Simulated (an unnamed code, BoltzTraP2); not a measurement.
## AlGaN2: deformation potentials from strained cells

Aim: how do the band edges of AlGaN2 move and split under small strains? The cell was relaxed beforehand at this level; its volume lies 2.5 % under that of the starting entry.

Program: the unnamed code. Level of theory: DFT LDA, scalar-relativistic, plane waves, PAW. Results are calculated unless marked as measured.

## Step 1: The structure

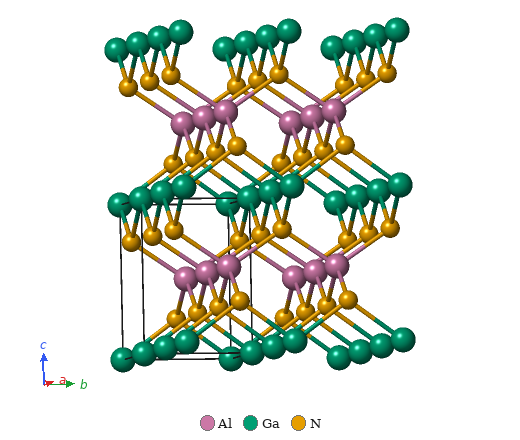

Start, viewed slightly off an axis; aluminium pink, gallium teal, nitrogen orange. 3×2×2 cells are drawn. Some periodic images of atoms are drawn too.

## Step 2: Tighter thresholds

The runs that follow take small differences, which need a base closer to rest than an ordinary relaxation gives.

The input, input.yaml:

```yaml
crystal:
  lattice:
    - [3.1152864404, 0.0, 0.0]
    - [0.0, 3.1152864404, 0.0]
    - [0.0, 0.0, 4.3843303939]
  atoms:
    - { symbol: Al, position: [0.5, 0.5, 0.5] }
    - { symbol: Ga, position: [0.0, 0.0, 0.0] }
    - { symbol: "N", position: [0.5, 0.0, 0.740051333] }
    - { symbol: "N", position: [0.0, 0.5, 0.259948667] }
kpoints:
  mp_grid: { grid: [8, 8, 6] }
hamiltonian:
  xc: lda
scf:
  occupations: { method: fixed }
output:
  forces: true
  stress: true
  eigenvalues: true
relax:
  adjacent_minimum: "off"
  f_tol: 0.001
  max_steps: 60
  cell: { stress_tol: 0.01 }
```

Started as:

```
> dft run input.yaml --threads 2 --pin off --max-ram 5120MiB --backend cpu --events-out ev --progress --plain --runs-dir out
```

Numbers of over 12 decimals in the logs are rounded to 6 here.

The log of the run:

```text
Engine: dft, aarch64-unknown-linux-gnu
Pseudopotentials: kind: paw
Pseudopotential: Al, paw, valence charge 3, recommended cutoff 420 eV (normal), Al.paw
Pseudopotential: Ga, paw, valence charge 13, recommended cutoff 420 eV (normal), Ga.paw
Pseudopotential: N, paw, valence charge 5, recommended cutoff 420 eV (normal), N.paw
Functional definition: SPW92
  exchange = slater_x
  correlation = pw_c
[...]
F+E_penalty+E_count = -4971.89180028 eV   max|allowed force component| = 6.059e-4 eV/Å   (the final SCF, on the basis selected at the relaxed cell)
  cell:  # Å, volume = 42.5500 Å³
    - [3.1152864404, 0.0, 0.0]
    - [0.0, 3.1152864404, 0.0]
    - [0.0, 0.0, 4.3843303939]
  atoms:
    - { symbol: Al, position: [0.5, 0.5, 0.5] }
    - { symbol: Ga, position: [0.0, 0.0, 0.0] }
    - { symbol: N, position: [0.5, 0.0, 0.740051333] }
    - { symbol: N, position: [0.0, 0.5, 0.259949] }
[key lines of the parts left out:]
SCF converged after 6 iterations
Free energy (F): -4971.891800 eV
Fermi energy:    8.417615 eV
P = ⅓ Tr σ = -0.0065 GPa (-0.065 kbar)
```

The job ended after 4.2 s (2 threads of Arm Neoverse V2, shared host; peak memory 0.35 GiB).

Little changed from the start: no atom moved by 0.005 Å and no cell edge by 0.1 %.

This step gave:

```
free energy                         : -4971.8918 eV
pressure                            : -0.006500 GPa
energy per atom                     : -1242.9730 eV
volume per atom                     : 10.64 Å³
VBM k                               : 0, 0, 0
CBM k                               : 0, 0, 0
gap on the ground-state mesh        : 3.055 eV
direct gap on the ground-state mesh : 3.055 eV
```

## Step 3: Effective masses

The curvature is taken from levels at small steps around each extremum, in 13 directions and at two step lengths.

input.yaml, the sections that differ from step 2:

```yaml
scf:
  occupations: { method: gaussian, width: 0.01 }
  n_extra_bands: 10
output:
  eigenvalues: true
  eigenstates:
    kpoints:
      - [0.0, 0.0, 0.0]
      - [0.003966506, 0.0, 0.0]
      - [0.0, 0.003966506, 0.0]
      - [0.0, 0.0, 0.005582303]
      - [0.002804743, 0.002804743, 0.0]
      - [0.002804743, -0.002804743, 0.0]
      - [0.002804743, 0.0, 0.003947284]
      - [0.002804743, 0.0, -0.003947284]
      [... 204 more points cut here ...]
checkpoint:
  read: start.run
  write: ck
  compress: false
  write_wavefunctions: false
  write_every: 100000
# crystal, kpoints, hamiltonian: as in step 2
# relax: removed
```

The log of the run:

```text
[...]
Crystal: 4 atoms, lattice volume = 42.550 Å³
Basis set: ecut = 420 eV, 847 PW (Γ)
Bands: 23, of which v1, the nominal top of the filled ones, is band 13 counted from 1 (12 counted from 0)
Symmetry: 8 space group operations
[...]
k-points: 60 of 384 (time reversal used)
[...]
--- Band table (eV; the first three rows and the last of 60) ---
  k-point 0: bands = [... 9 lower, 6.0135, 8.1942, 8.4176, 8.4176, 11.4724, 11.9226, 15.9999, 19.7157, ... 6 higher]
  k-point 1: bands = [... 9 lower, 6.1392, 7.6324, 8.2320, 8.2320, 11.9296, 12.4306, 16.1529, 19.2114, ... 6 higher]
  k-point 2: bands = [... 9 lower, 6.4813, 6.5822, 7.7723, 7.7723, 12.9298, 13.4255, 16.4845, 18.0718, ... 6 higher]
  k-point 59: bands = [... 9 lower, 4.3024, 5.0705, 5.0752, 5.0752, 14.5846, 14.5846, 17.4372, 19.3172, ... 6 higher]
[key lines of the parts left out:]
SCF converged after 6 iterations
Free energy (F): -4971.891800 eV
Fermi energy:    9.945034 eV
```

Elapsed: 8.3 s, on 2 threads; peak memory 0.35 GiB.

Numbers from this step:

- gap: 3.055 eV
- least direct gap at the extrema: 3.055 eV

Principal masses from central differences at 0.008 and 0.03 1/Å; none where several bands meet, where no mass tensor could be fitted or where the gap at the point is too small for a parabola. Band extrema:

| band | point | k1 | k2 | k3 | valleys in the zone | degeneracy | E - E_VBM (eV) | direct gap there (eV) | m1 (m_e) | m2 (m_e) | m3 (m_e) | DOS mass of one valley (m_e) | conductivity mass (m_e) | non-parabolicity (1/eV) |
| --- | --- | --- | --- | --- | --- | --- | --- | --- | --- | --- | --- | --- | --- | --- |
| conduction | Γ | 0 | 0 | 0 | 1 | 1 | 3.055 | 3.055 | 0.246 | 0.246 | 0.391 | 0.287 | 0.28 | - |
| conduction | M | -0.5 | -0.5 | 0 | 1 | 2 | 3.261 | 5.577 | - | - | - | - | - | - |
| valence | Γ | 0 | 0 | 0 | 1 | 2 | 0 | 3.055 | - | - | - | - | - | - |
| valence | R | 0 | -0.5 | -0.5 | 2 | 1 | -0.5972 | 5.917 | - | - | - | - | - | - |

The refined gap is 3.055 eV, within a few meV of the value on the ground-state mesh.

## Step 4: Strained cell: uniform, +0.5 %

Uniform scaling of the cell gives the volume potentials and the stiffness against it.

The cell differs from the one that the last finished run ended in (a 3.115 → 3.131 Å, b 3.115 → 3.131 Å, c 4.384 → 4.406 Å).

The input, input.yaml:

```yaml
crystal:
  lattice:
    - [3.1308628726, 0.0, 0.0]
    - [0.0, 3.1308628726, 0.0]
    - [0.0, 0.0, 4.4062520459]
  atoms:
    - { symbol: Al, position: [0.5, 0.5, 0.5] }
    - { symbol: Ga, position: [0.0, 0.0, 0.0] }
    - { symbol: "N", position: [0.5, 0.0, 0.740051333] }
    - { symbol: "N", position: [0.0, 0.5, 0.259948667] }
kpoints:
  mp_grid: { grid: [6, 6, 4] }
hamiltonian:
  xc: lda
scf:
  occupations: { method: gaussian, width: 0.01 }
  n_extra_bands: 8
output:
  forces: true
  stress: true
  eigenvalues: true
  eigenstates: { kpoints: [[0.0, 0.0, 0.0], [0.5, 0.5, 0.0], [0.0, 0.0, 0.0]] }
  write_potential: true
  volumetric_format: npy
relax:
  adjacent_minimum: "off"
  f_tol: 0.002
  max_steps: 30
```

The log of the run:

```text
[...]
--- Relaxed structure (2 steps of the walk, 2 accepted, 0 SCFs on fresh bases) ---
  F+E_penalty+E_count = -4971.88373834 eV   max|allowed force component| = 1.192e-3 eV/Å
  atoms:
    - { symbol: Al, position: [0.500000, 0.500000, 0.500000] }
    - { symbol: Ga, position: [0, 0.0, 0.0] }
    - { symbol: N, position: [0.500000, 0.0, 0.740063] }
    - { symbol: N, position: [0, 0.500000, 0.259937] }
[key lines of the parts left out:]
SCF converged after 6 iterations
Free energy (F): -4971.883738 eV
Fermi energy:    9.692497 eV
P = ⅓ Tr σ = -3.0122 GPa (-30.122 kbar)
```

Wall time 2.6 s (2 threads); peak memory 0.33 GiB; 5 s of CPU time.

No atom moved by 0.005 Å in the relaxation.

A gap read on the k-mesh alone can miss the band edges.

From the run's Fermi level; bands 1 to 13 are filled. Levels at the listed points:

| k1 | k2 | k3 | band 11 (eV) | band 12 (eV) | band 13 (eV) | band 14 (eV) | band 15 (eV) | band 16 (eV) |
| --- | --- | --- | --- | --- | --- | --- | --- | --- |
| 0 | 0 | 0 | -1.686 | -1.471 | -1.471 | 1.471 | 2.018 | 6.025 |
| 0.5 | 0.5 | 0 | -3.774 | -3.774 | -3.755 | 1.784 | 1.784 | 4.796 |
| 0 | 0 | 0 | -1.686 | -1.471 | -1.471 | 1.471 | 2.018 | 6.025 |

The pressure is -3.01 GPa.

## Step 5: Strained cell: uniform, -0.5 %

The opposite sign, so that central differences cancel the even orders.

The cell differs from the one that the last finished run ended in (a 3.131 → 3.100 Å, b 3.131 → 3.100 Å, c 4.406 → 4.362 Å).

Changes to input.yaml since step 4:

```diff
@@ -2,5 +2,5 @@
   lattice:
-    - [3.1308628726, 0.0, 0.0]
-    - [0.0, 3.1308628726, 0.0]
-    - [0.0, 0.0, 4.4062520459]
+    - [3.0997100082, 0.0, 0.0]
+    - [0.0, 3.0997100082, 0.0]
+    - [0.0, 0.0, 4.3624087419]
   atoms:
```

The log of the run:

```text
[...]
Crystal: 4 atoms, lattice volume = 41.915 Å³
Basis set: ecut = 420 eV, 823 PW (Γ)
Bands: 21, of which v1, the nominal top of the filled ones, is band 13 counted from 1 (12 counted from 0)
Symmetry: 8 space group operations
[...]
k-points: 30 of 144 (time reversal used)
[...]
k-point 29: bands = [... 9 lower, 4.4303, 5.2200, 5.2200, 5.2252, 14.8199, 14.8199, 17.8064, 19.5871, ... 4 higher]
--- Relaxed structure (3 steps of the walk, 3 accepted, 0 SCFs on fresh bases) ---
  F+E_penalty+E_count = -4971.88370516 eV   max|allowed force component| = 1.049e-5 eV/Å
  atoms:
    - { symbol: Al, position: [0.5, 0.5, 0.500000] }
    - { symbol: Ga, position: [0, 0, 0] }
    - { symbol: N, position: [0.5, 0, 0.739990] }
    - { symbol: N, position: [0, 0.5, 0.260010] }
[key lines of the parts left out:]
SCF converged after 6 iterations
Free energy (F): -4971.883705 eV
Fermi energy:    10.203398 eV
P = ⅓ Tr σ = 3.1889 GPa (31.889 kbar)
```

Elapsed: 3.6 s, on 2 threads; peak memory 0.33 GiB.

No atom moved by 0.005 Å in the relaxation.

From the run's Fermi level; bands 1 to 13 are filled. Levels at the listed points:

| k1 | k2 | k3 | band 11 (eV) | band 12 (eV) | band 13 (eV) | band 14 (eV) | band 15 (eV) | band 16 (eV) |
| --- | --- | --- | --- | --- | --- | --- | --- | --- |
| 0 | 0 | 0 | -1.818 | -1.583 | -1.583 | 1.583 | 1.936 | 6.083 |
| 0.5 | 0.5 | 0 | -3.957 | -3.957 | -3.933 | 1.682 | 1.682 | 4.857 |
| 0 | 0 | 0 | -1.818 | -1.583 | -1.583 | 1.583 | 1.936 | 6.083 |

The pressure is 3.19 GPa.

## Step 6: Strained cell: along x, +0.5 %

A stretch along x gives the potentials and stresses for that axis.

The cell differs from the one that the last finished run ended in (a 3.100 → 3.131 Å, b 3.100 → 3.115 Å, c 4.362 → 4.384 Å).

Changes to input.yaml since step 5:

```diff
@@ -2,5 +2,5 @@
   lattice:
-    - [3.0997100082, 0.0, 0.0]
-    - [0.0, 3.0997100082, 0.0]
-    - [0.0, 0.0, 4.3624087419]
+    - [3.1308628726, 0.0, 0.0]
+    - [0.0, 3.1152864404, 0.0]
+    - [0.0, 0.0, 4.3843303939]
   atoms:
```

The log of the run:

```text
[...]
Crystal: 4 atoms, lattice volume = 42.763 Å³
Basis set: ecut = 420 eV, 851 PW (Γ)
Bands: 21, of which v1, the nominal top of the filled ones, is band 13 counted from 1 (12 counted from 0)
Symmetry: 4 space group operations
[...]
k-points: 48 of 144 (time reversal used)
[...]
k-point 47: bands = [... 9 lower, 4.2597, 5.0197, 5.0268, 5.0276, 14.5156, 14.5302, 17.3187, 19.2192, ... 4 higher]
--- Relaxed structure (5 steps of the walk, 5 accepted, 0 SCFs on fresh bases) ---
  F+E_penalty+E_count = -4971.88859576 eV   max|allowed force component| = 2.663e-5 eV/Å
  atoms:
    - { symbol: Al, position: [0.500000, 0.5, 0.499661] }
    - { symbol: Ga, position: [0, 0, -0.000407751] }
    - { symbol: N, position: [0.500000, 0, 0.740385] }
    - { symbol: N, position: [0, 0.5, 0.260362] }
[key lines of the parts left out:]
SCF converged after 6 iterations
Free energy (F): -4971.888596 eV
Fermi energy:    9.868343 eV
P = ⅓ Tr σ = -1.0393 GPa (-10.393 kbar)
```

It took 8.7 s on 2 threads; peak memory 0.35 GiB.

No atom moved by 0.005 Å in the relaxation.

From the run's Fermi level; bands 1 to 13 are filled. Levels at the listed points:

| k1 | k2 | k3 | band 11 (eV) | band 12 (eV) | band 13 (eV) | band 14 (eV) | band 15 (eV) | band 16 (eV) |
| --- | --- | --- | --- | --- | --- | --- | --- | --- |
| 0 | 0 | 0 | -1.73 | -1.538 | -1.5 | 1.5 | 1.974 | 6.011 |
| 0.5 | 0.5 | 0 | -3.837 | -3.833 | -3.814 | 1.745 | 1.75 | 4.825 |
| 0 | 0 | 0 | -1.73 | -1.538 | -1.5 | 1.5 | 1.974 | 6.011 |

## Step 7: Strained cell: along x, -0.5 %

The opposite sign, so that central differences cancel the even orders.

The cell differs from the one that the last finished run ended in (a 3.131 → 3.100 Å).

Changes to input.yaml since step 6:

```diff
@@ -2,3 +2,3 @@
   lattice:
-    - [3.1308628726, 0.0, 0.0]
+    - [3.0997100082, 0.0, 0.0]
     - [0.0, 3.1152864404, 0.0]
```

The log of the run:

```text
[...]
Crystal: 4 atoms, lattice volume = 42.337 Å³
Basis set: ecut = 420 eV, 827 PW (Γ)
Bands: 21, of which v1, the nominal top of the filled ones, is band 13 counted from 1 (12 counted from 0)
Symmetry: 4 space group operations
[...]
k-points: 48 of 144 (time reversal used)
[...]
--- Relaxed structure (4 steps of the walk, 4 accepted, 0 SCFs on fresh bases) ---
  F+E_penalty+E_count = -4971.88851453 eV   max|allowed force component| = 1.201e-4 eV/Å
  atoms:
    - { symbol: Al, position: [0.500000, 0.500000, 0.500351] }
    - { symbol: Ga, position: [0, 0, 0.000421425] }
    - { symbol: N, position: [0.500000, 0, 0.739674] }
    - { symbol: N, position: [0, 0.500000, 0.259553] }
[key lines of the parts left out:]
SCF converged after 6 iterations
Free energy (F): -4971.888515 eV
Fermi energy:    10.042792 eV
P = ⅓ Tr σ = 1.0331 GPa (10.331 kbar)
```

It took 7.1 s on 2 threads; peak memory 0.35 GiB.

No atom moved by 0.005 Å in the relaxation.

From the run's Fermi level; bands 1 to 13 are filled. Levels at the listed points:

| k1 | k2 | k3 | band 11 (eV) | band 12 (eV) | band 13 (eV) | band 14 (eV) | band 15 (eV) | band 16 (eV) |
| --- | --- | --- | --- | --- | --- | --- | --- | --- |
| 0 | 0 | 0 | -1.791 | -1.573 | -1.534 | 1.534 | 1.96 | 6.081 |
| 0.5 | 0.5 | 0 | -3.916 | -3.912 | -3.89 | 1.697 | 1.702 | 4.81 |
| 0 | 0 | 0 | -1.791 | -1.573 | -1.534 | 1.534 | 1.96 | 6.081 |

## Step 8: Strained cell: along z, +0.5 %

A stretch along z gives the potentials and stresses for that axis.

The cell differs from the one that the last finished run ended in (a 3.100 → 3.115 Å, c 4.384 → 4.406 Å).

Changes to input.yaml since step 7:

```diff
@@ -2,5 +2,5 @@
   lattice:
-    - [3.0997100082, 0.0, 0.0]
+    - [3.1152864404, 0.0, 0.0]
     - [0.0, 3.1152864404, 0.0]
-    - [0.0, 0.0, 4.3843303939]
+    - [0.0, 0.0, 4.4062520459]
   atoms:
```

The log of the run:

```text
[...]
Crystal: 4 atoms, lattice volume = 42.763 Å³
Basis set: ecut = 420 eV, 855 PW (Γ)
Bands: 21, of which v1, the nominal top of the filled ones, is band 13 counted from 1 (12 counted from 0)
Symmetry: 8 space group operations
[...]
k-points: 30 of 144 (time reversal used)
[...]
k-point 29: bands = [... 9 lower, 4.2645, 5.0229, 5.0305, 5.0305, 14.4774, 14.4774, 17.3087, 19.2431, ... 4 higher]
--- Relaxed structure (3 steps of the walk, 3 accepted, 0 SCFs on fresh bases) ---
  F+E_penalty+E_count = -4971.88880431 eV   max|allowed force component| = 1.534e-5 eV/Å
  atoms:
    - { symbol: Al, position: [0.5, 0.5, 0.5] }
    - { symbol: Ga, position: [0, 0.0, 0.0] }
    - { symbol: N, position: [0.5, 0.0, 0.740127] }
    - { symbol: N, position: [0, 0.5, 0.259873] }
[key lines of the parts left out:]
SCF converged after 6 iterations
Free energy (F): -4971.888804 eV
Fermi energy:    9.864741 eV
P = ⅓ Tr σ = -1.0311 GPa (-10.311 kbar)
```

It took 3.7 s on 2 threads; peak memory 0.33 GiB; 7 s of CPU time.

(Part 1 of 2 ends here.)

[Launcher and loader lines and one remark on files are left out of these logs.]

[Logs are printed without paths, hosts, clocks, repeated set-up lines and the standing remarks that a program may print on its own settings, such as how far it seeks lower states.]

[Hosts, paths, dates, database ids (printed as entryN), source tags and the programs' standing remarks are cut or masked in the printed files.]
